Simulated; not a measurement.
# Structure of LaMnO₃

LaMnO₃ (space group Pm3̄m, No. 221); a = 3.827 Å. Cell and atoms were relaxed with PBEsol.

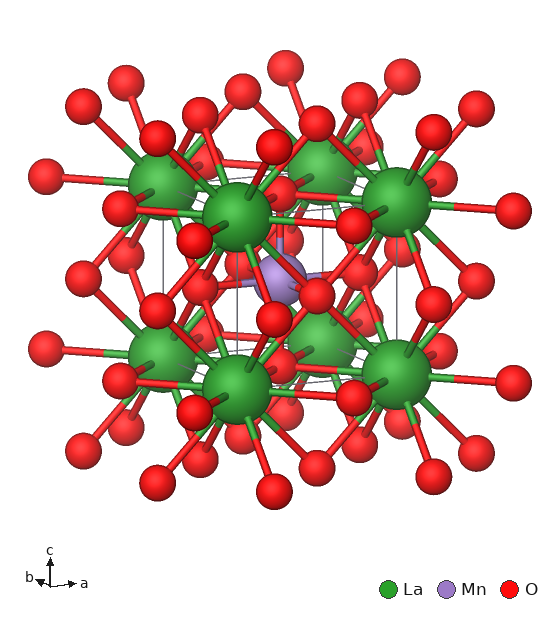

Thin lines mark the conventional cell. Atoms beyond the cell are drawn where they complete the neighbours of those inside.

## Exercises

1. By how many O atoms is La surrounded, and in which shape?
2. By how many O atoms is Mn surrounded, and in which shape?

## Answers

1. Twelve O, at the corners of a regular cuboctahedron, 2.71 Å away.
2. Six O, at the corners of a regular octahedron, 1.91 Å away.

Measured cost: 38 s on 4 threads of Intel Xeon Platinum 8375C at 2.90GHz (Ice Lake), shared host (cell relaxation, PBEsol, spin-polarised, LaMnO3, 5 atoms, k-mesh 8×8×8, cutoff 420 eV).
